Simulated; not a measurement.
**Ta2CS2 (model structure): what the settings do to the optical spectrum**

How far do the settings move the optical read-outs of Ta2CS2 (model structure)? The structure is a model built here, which may or may not match a known phase.

Program: an electronic-structure code. Level of theory: DFT, PBE, plane-wave PAW, default files, scalar-relativistic, independent-particle optical response without local fields. Results are calculated unless marked as measured.

## (1) Starting point

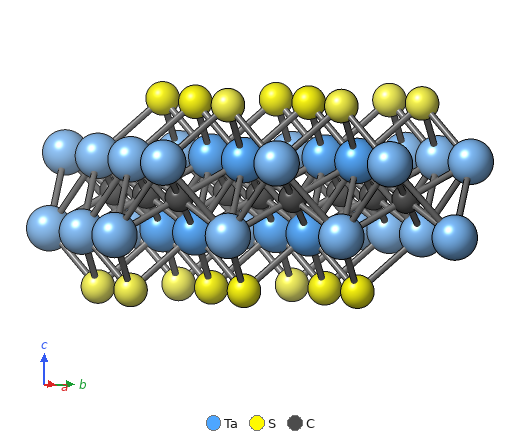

The starting structure, seen from the side, with the c axis up (tantalum blue, sulfur yellow, carbon dark grey). 2×2×1 cells are drawn. Some periodic images of atoms are drawn too.

The cell holds 5 atoms: 2 Ta, 2 S and 1 C. Its edges and angles: a = 3.332 Å, b = 3.332 Å, c = 34.511 Å, α = 90.0°, β = 90.0°, γ = 60.0°. All Nb replaced by Ta in a single layer of Nb2CS2. Vacuum lies along c. The height across the vacuum is the one that the program set for its solve, not the one typed.

## (2) Relaxation

The structure was built or cut out here, so it is relaxed before any spectrum is computed.

This step: DFT, PBE, plane-wave PAW, default files, scalar-relativistic, relaxation.

The input, input.yaml:

```yaml
crystal:
  lattice:
    - [3.33158827, 0.0, 0.0]
    - [1.66579414, 2.88524008, 0.0]
    - [0.0, 0.0, 21.26276667]
  atoms:
    - { symbol: Ta, position: [0.33333333, 0.33333333, 0.45043956] }
    - { symbol: Ta, position: [0.66666667, 0.66666667, 0.54956044] }
    - { symbol: S, position: [0.33333333, 0.33333333, 0.62593226] }
    - { symbol: S, position: [0.66666667, 0.66666667, 0.37406774] }
    - { symbol: C, position: [0.0, 0.0, 0.5] }
  periodic: [true, true, false]
kpoints:
  mp_grid: { grid: [9, 9, 1] }
scf:
  occupations: { method: fermi_dirac, width: 0.05 }
hamiltonian:
  xc: pbe
  pseudopotentials: { kind: paw }
output:
  forces: true
  stress: true
relax:
  f_tol: 0.02
  max_steps: 50
  cell: {}
```

Launch:

```sh
> dft run input.yaml --threads 4 --pin off --max-ram 8192MiB --backend cpu --events-out ev --progress --plain --runs-dir out
```

Numbers of over 12 decimals in the logs are rounded to 6 here.

Log:

```text
[...]
cell:  # Å, volume = 323.1076 Å³
    - [3.287998, -2.848981095409472e-9, 0]
    - [1.643999, 2.847490, 0]
    - [0, 0, 34.510673]
  atoms:
    - { symbol: Ta, position: [0.333333, 0.333333, 0.273775] }
    - { symbol: Ta, position: [0.666667, 0.666667, 0.342346] }
    - { symbol: S, position: [0.333333, 0.333333, 0.389419] }
    - { symbol: S, position: [0.666667, 0.666667, 0.226702] }
    - { symbol: C, position: [0, 0, 0.308061] }
[key lines of the parts left out:]
SCF converged after 5 iterations
Free energy (F): -21924.286947 eV
Fermi energy:    -5.533317 eV
P = ½ c Tr σ = -0.0371 N/m
```

It took 3.9 s on 4 threads of AMD EPYC 9R45, shared host; peak memory 0.75 GiB; 14 s of CPU time.

With the open boundary the program solves in a cell lengthened to 34.5 Å along the normal; volumes below are of that cell.

Relaxation path:

| step | energy less that of the first step (eV) | largest force component (eV/Å) | volume (Å³) |
| --- | --- | --- | --- |
| 1 | 0.0000 | 3.0843 | 331.73 |
| 2 | -0.3016 | 1.5473 | 325.18 |
| 3 | -0.3975 | 0.2095 | 323.52 |
| 4 | -0.4029 | 0.0721 | 323.43 |
| 5 | -0.4036 | 0.0019 | 323.11 |
| 6* | -0.4025 | 0.0018 | 323.11 |

Relaxation steps marked * repeat the geometry before them on a plane-wave basis chosen anew for their cell, so energy and pressure can jump there.

Forces are held to the 12 operations that the run works with; a distortion that breaks them can't arise in this run.

| cell as run | before | after | change |
| --- | --- | --- | --- |
| a (Å) | 3.332 | 3.288 | -1.3 % |
| b (Å) | 3.332 | 3.288 | -1.3 % |

The atoms that moved most (Å, along periodic axes as changes of fractional coordinates times the final cell, across vacuum about the mean position):

| atom | dx | dy | dz | length |
| --- | --- | --- | --- | --- |
| S4 | 0.000 | 0.000 | -0.130 | 0.130 |
| S3 | 0.000 | 0.000 | 0.130 | 0.130 |
| Ta2 | 0.000 | 0.000 | 0.129 | 0.129 |
| Ta1 | 0.000 | 0.000 | -0.129 | 0.129 |

Final coordinates:

```cif
data_structure
_symmetry_space_group_name_H-M 'P 1'
_symmetry_Int_Tables_number 1
_cell_length_a 3.2880
_cell_length_b 3.2880
_cell_length_c 34.5107
_cell_angle_alpha 90.000
_cell_angle_beta 90.000
_cell_angle_gamma 60.000
_cell_volume 323.11
loop_
_atom_site_label
_atom_site_type_symbol
_atom_site_fract_x
_atom_site_fract_y
_atom_site_fract_z
_atom_site_occupancy
Ta1 Ta 0.33333 0.33333 0.27378 1
Ta2 Ta 0.66667 0.66667 0.34235 1
S3 S 0.33333 0.33333 0.38942 1
S4 S 0.66667 0.66667 0.22670 1
C5 C 0.00000 0.00000 0.30806 1
```

The relaxation ends with a largest force component of 0.0018 eV/Å.

## (3) Spectrum

With the density converged, the vertical transitions are summed over the zone.

This step: DFT, PBE, plane-wave PAW, default files, scalar-relativistic, independent-particle optical response without local fields.

The input, input.yaml:

```yaml
crystal:
  lattice:
    - [3.2879978824, -2.8e-09, 0.0]
    - [1.6439989436, 2.8474896923, 0.0]
    - [0.0, 0.0, 20.62]
  atoms:
    - { symbol: Ta, position: [0.3333333333, 0.3333333333, 0.4426178316] }
    - { symbol: Ta, position: [0.6666666667, 0.6666666667, 0.5573821684] }
    - { symbol: S, position: [0.3333333333, 0.3333333333, 0.6361658666] }
    - { symbol: S, position: [0.6666666667, 0.6666666667, 0.3638341334] }
    - { symbol: C, position: [0.0, 0.0, 0.5] }
kpoints:
  mp_grid: { grid: [12, 12, 1] }
scf:
  occupations: { method: fermi_dirac, width: 0.05 }
hamiltonian:
  xc: pbe
  pseudopotentials: { kind: paw }
output:
  optics:
    e_range: [0, 20]
    de: 0.05
    sigma: 0.05
    drude_damping: 0.05
    nscf_kmesh: { grid: [18, 18, 1] }
    bands: { spectra_wanted_up_to: 20 }
```

Log:

```text
[...]
Crystal: 5 atoms, lattice volume = 193.056 Å³
Basis set: ecut = 420 eV, 3837 PW (Γ)
Bands: 26, of which v1, the nominal top of the filled ones, is band 21 counted from 1 (20 counted from 0)
[...]
k-points: 19 of 144
[...]
SCF 1 converged in 9 iterations: F = -21924.290390 eV  dr2 = 4.50e-12
[...]
SCF converged after 9 iterations
Free energy (F): -21924.290390 eV
[...]
Fermi energy:    2.185852 eV
[...]
(head of the table of spectra)
# intraband_term = drude
# n_periodic_directions = 2
# eps1_interband_at_0(xx yy zz xy xz yz) = 44.475488 44.475488 6.193669 0.000000 0.000000 -0.000000
# eps1_interband_at_0_completed(xx yy zz) = 44.486527 44.486527 6.204498
# k_sum = mesh_cells
# eps2_relative_error = 0.0029
# drude_weight_relative_error = 0.0021
# eps1_interband_at_0_relative_error = 0.0199
# f_sum_interband_n_eff(xx yy zz) = 35.591964 35.591964 36.913919
# f_sum_interband_n_eff_momentum_only(xx yy zz) = 34.273988 34.273988 35.570008
# fermi_ev = 2.154680
# fermi_mp_grid = 18 18 1
# fermi_mp_shift = 0 0 0
# occupation_method = fermi_dirac
# smearing_width_ev = 5e-2
# drude_damping_ev = 5e-2
# drude_plasma_energy_squared_ev2(xx yy zz xy xz yz) = 9.234119 9.234119 0.000000 0.000000 0.000000 0.000000
# drude_plasma_energy_ev(xx yy zz) = 3.038769 3.038769 0.000000
# f_sum_intraband_n_eff(xx yy zz) = 1.292895 1.292895 0.000000
# f_sum_n_eff(xx yy zz) = 36.884859 36.884859 36.913919 of n_electrons = 42.000000
```

Elapsed: 19 s, on 4 threads; peak memory 1.5 GiB.

Numbers from this step:

| Property | Result |
| --- | --- |
| strongest absorbance peak | 7.822 eV |
| peak absorbance | 26.99 % |
| bands summed | 99 |
| spectra valid up to | 27.66 eV |
| program's estimate of the k-sum error in Im epsilon | 0.29 % |
| electrons in the f-sum | 36.88 |

The absorbance of the free sheet, E ∥ x or y has structure finer than the step of the table below, so its rows give means over 1 eV, whole bins alone (the curve runs from 0.3 to 20 eV). Peaks (eV: height): 4.3: 25.2, 4.7: 24.4, 6.5: 23.1, 7.8: 26.7, 8.2: 25.2, 9.7: 20.3, 10.4: 18.4.

The absorbance of the free sheet, E ∥ x or y by photon energy; means over each step:

| photon energy (eV) | absorbance of the free sheet, E ∥ x or y (%) |
| --- | --- |
| 1 | 5.87 |
| 2 | 3.16 |
| 3 | 8.63 |
| 4 | 14.9 |
| 5 | 20.6 |
| 6 | 17.4 |
| 7 | 16.2 |
| 8 | 22.1 |
| 9 | 15.8 |
| 10 | 17.3 |
| 11 | 15.1 |
| 12 | 12.4 |
| 13 | 11.6 |
| 14 | 11.1 |
| 15 | 9.89 |
| 16 | 7.16 |
| 17 | 4.62 |
| 18 | 4.63 |
| 19 | 3.89 |

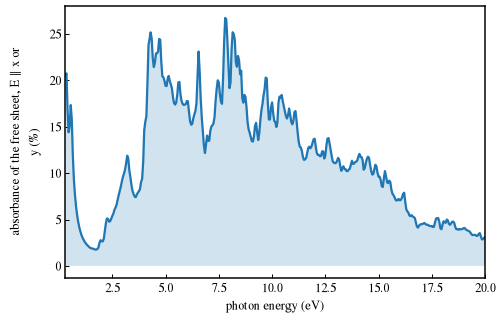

Absorbance of the free sheet, E ∥ x or y against photon energy.

## (4) Sum at the mesh points, 17×17×1

Without k·p interpolation the sum runs over the mesh points alone, as most programs do it; it is cheaper and noisier.

input.yaml: that of step 3 with these lines changed.

```diff
@@ -24,3 +24,4 @@
     drude_damping: 0.05
-    nscf_kmesh: { grid: [18, 18, 1] }
+    nscf_kmesh: { grid: [17, 17, 1] }
+    kdotp_interpolation: "off"
     bands: { spectra_wanted_up_to: 20 }
```

Log:

```text
[...]
Crystal: 5 atoms, lattice volume = 193.056 Å³
Basis set: ecut = 420 eV, 3837 PW (Γ)
Bands: 26, of which v1, the nominal top of the filled ones, is band 21 counted from 1 (20 counted from 0)
[...]
k-points: 19 of 144
[...]
SCF 1 converged in 9 iterations: F = -21924.290390 eV  dr2 = 4.50e-12
[...]
SCF converged after 9 iterations
Free energy (F): -21924.290390 eV
[...]
Fermi energy:    2.185852 eV
[...]
(head of the table of spectra)
# intraband_term = drude
# n_periodic_directions = 2
[...]
# eps1_interband_at_0_completed(xx yy zz) = 66.780083 66.780083 6.222060
# k_sum = mesh_points (output.optics.kdotp_interpolation: off)
# f_sum_interband_n_eff(xx yy zz) = 35.693586 35.693586 36.910718
# f_sum_interband_n_eff_momentum_only(xx yy zz) = 34.368726 34.368726 35.566290
# fermi_ev = 2.137907
# fermi_mp_grid = 17 17 1
# fermi_mp_shift = 0 0 0
# occupation_method = fermi_dirac
# smearing_width_ev = 5e-2
# intraband_participation_number = 41.412984 of 289 mesh points
# intraband_mesh_spread = 0.702588
# drude_damping_ev = 5e-2
[...]
# drude_plasma_energy_ev(xx yy zz) = 3.527184 3.527184 0.000000
# intraband_mesh_error_estimate(xx yy zz lowest highest) = +0.407758 +0.407758 none +0.407758 +0.407758
# f_sum_intraband_n_eff(xx yy zz) = 1.741903 1.741903 0.000000
# f_sum_n_eff(xx yy zz) = 37.435489 37.435489 36.910718 of n_electrons = 42.000000
```

Run time: 7.2 s. Hardware: 4 threads; peak memory 0.92 GiB.

This step gave:

```
electrons in the f-sum : 37.44
```

The sum runs over mesh points 0.13 Å⁻¹ apart with no interpolation, so peaks are partly noise of the mesh, and the Drude plasma energy, a sum over the Fermi surface, isn't converged.

The absorbance of the free sheet has structure finer than the step of the table below, so its rows give means over 1 eV, whole bins alone (the curve runs from 0.3 to 20 eV). Peaks (eV: height): base run 4.3: 25.2, 4.7: 24.4, 6.5: 23.1, 7.8: 26.7, 8.2: 25.2, 9.7: 20.3, 10.4: 18.4; sum at the mesh points, 17×17×1 4.2: 27.8, 4.6: 31.3, 5.2: 23.2, 7.5: 25.5, 7.8: 28.4, 8.2: 27.1, 8.4: 25.1.

The runs together. The absorbance of the free sheet by photon energy; means over each step:

| photon energy (eV) | base run (%) | sum at the mesh points, 17×17×1 (%) |
| --- | --- | --- |
| 1 | 5.87 | 6.28 |
| 2 | 3.16 | 2.99 |
| 3 | 8.63 | 8.52 |
| 4 | 14.9 | 14.5 |
| 5 | 20.6 | 20.7 |
| 6 | 17.4 | 17.1 |
| 7 | 16.2 | 16.4 |
| 8 | 22.1 | 22.0 |
| 9 | 15.8 | 15.7 |
| 10 | 17.3 | 17.2 |
| 11 | 15.1 | 15.3 |
| 12 | 12.4 | 12.2 |
| 13 | 11.6 | 11.3 |
| 14 | 11.1 | 11.1 |
| 15 | 9.89 | 9.93 |
| 16 | 7.16 | 7.22 |
| 17 | 4.62 | 4.60 |
| 18 | 4.63 | 4.66 |
| 19 | 3.89 | 3.85 |

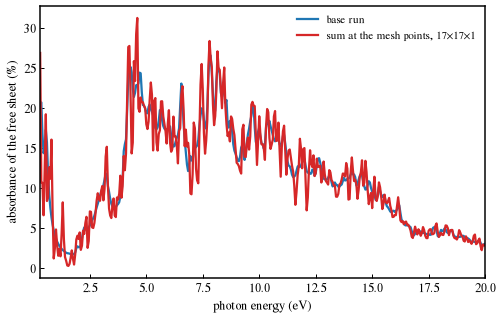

Absorbance of the free sheet, plotted against photon energy.

## (5) Settings drawn wide

A setting or two is moved away from the usual value to see whether the spectrum cares.

input.yaml: that of step 4 with these lines changed.

```diff
@@ -11,2 +11,3 @@
     - { symbol: C, position: [0.0, 0.0, 0.5] }
+  symmetry: { detect: false }
 kpoints:
@@ -24,4 +25,3 @@
     drude_damping: 0.05
-    nscf_kmesh: { grid: [17, 17, 1] }
-    kdotp_interpolation: "off"
+    nscf_kmesh: { grid: [18, 18, 1] }
     bands: { spectra_wanted_up_to: 20 }
```

Log:

```text
[...]
Crystal: 5 atoms, lattice volume = 193.056 Å³
Basis set: ecut = 420 eV, 3837 PW (Γ)
Bands: 26, of which v1, the nominal top of the filled ones, is band 21 counted from 1 (20 counted from 0)
[...]
k-points: 74 of 144 (time reversal used)
[...]
SCF 1 converged in 9 iterations: F = -21924.290390 eV  dr2 = 2.94e-12
[...]
SCF converged after 9 iterations
Free energy (F): -21924.290390 eV
[...]
Fermi energy:    2.185852 eV
[...]
(head of the table of spectra)
# intraband_term = drude
# n_periodic_directions = 2
[...]
# eps1_interband_at_0_completed(xx yy zz) = 44.486444 44.486619 6.204498
# k_sum = mesh_cells
# eps2_relative_error = 0.0029
# drude_weight_relative_error = 0.0022
# eps1_interband_at_0_relative_error = 0.0201
# f_sum_interband_n_eff(xx yy zz) = 35.591968 35.591964 36.913920
# f_sum_interband_n_eff_momentum_only(xx yy zz) = 34.273990 34.273988 35.570008
# fermi_ev = 2.154680
# fermi_mp_grid = 18 18 1
# fermi_mp_shift = 0 0 0
# occupation_method = fermi_dirac
# smearing_width_ev = 5e-2
# drude_damping_ev = 5e-2
[...]
# drude_plasma_energy_ev(xx yy zz) = 3.038771 3.038769 0.000000
# f_sum_intraband_n_eff(xx yy zz) = 1.292896 1.292895 0.000000
# f_sum_n_eff(xx yy zz) = 36.884864 36.884859 36.913920 of n_electrons = 42.000000
```

Run time: 2 min. Hardware: 4 threads; peak memory 3.2 GiB.

Read-outs, printed or worked out from the files:

* strongest absorbance peak: 7.823 eV
* electrons in the f-sum: 36.88

The absorbance of the free sheet has structure finer than the step of the table below, so its rows give means over 1 eV, whole bins alone (the curve runs from 0.3 to 20 eV). Peaks (eV: height): base run 4.3: 25.2, 4.7: 24.4, 6.5: 23.1, 7.8: 26.7, 8.2: 25.2, 9.7: 20.3, 10.4: 18.4; settings drawn wide 4.3: 25.2, 4.7: 24.4, 6.5: 23.1, 7.8: 26.7, 8.2: 25.2, 9.7: 20.3, 10.4: 18.4.

The runs together. The absorbance of the free sheet by photon energy; means over each step:

| photon energy (eV) | base run (%) | settings drawn wide (%) |
| --- | --- | --- |
| 1 | 5.87 | 5.87 |
| 2 | 3.16 | 3.16 |
| 3 | 8.63 | 8.63 |
| 4 | 14.9 | 14.9 |
| 5 | 20.6 | 20.6 |
| 6 | 17.4 | 17.4 |
| 7 | 16.2 | 16.2 |
| 8 | 22.1 | 22.1 |
| 9 | 15.8 | 15.8 |
| 10 | 17.3 | 17.3 |
| 11 | 15.1 | 15.1 |
| 12 | 12.4 | 12.4 |
| 13 | 11.6 | 11.6 |
| 14 | 11.1 | 11.1 |
| 15 | 9.89 | 9.89 |
| 16 | 7.16 | 7.16 |
| 17 | 4.62 | 4.62 |
| 18 | 4.63 | 4.63 |
| 19 | 3.89 | 3.89 |

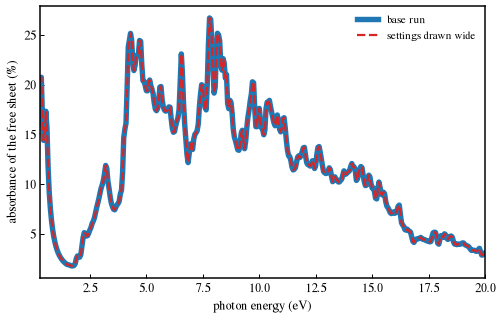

Absorbance of the free sheet, plotted against photon energy.

The strongest peak stays at 7.82 eV, at 6.4 times the base run's time.

## (6) Results

| Quantity | Value |
| --- | --- |
| strongest absorbance peak | 7.82 eV |
| peak absorbance | 27.0 % |

What this shows: In the base run the highest peak of the absorbance, the carriers’ rise at the lowest energies apart, is 27.0 % of normally incident light, at 7.82 eV (E ∥ x, up to 20 eV). The carriers' damping of 0.05 eV is typed, not computed; it shapes the response at the lowest energies. The run has no spin polarisation; magnetic order or correlation, untested here, could change the spectrum. Spin-orbit coupling is left out although heavy atoms are present. In the base run the cell is 20.6 Å high, and the in-plane polarisability is (ε − 1) times that height over 4π; a run in another cell uses its own height. The Fermi-Dirac width of 0.05 eV acts as an electron temperature of 580 K in the carriers' term.

[Logs are printed without paths, hosts, clocks, repeated set-up lines and the standing remarks that a program may print on its own settings, such as how far it seeks lower states.]

[Hosts, paths, dates, database ids (printed as entryN), source tags and the programs' standing remarks are cut or masked in the printed files.]
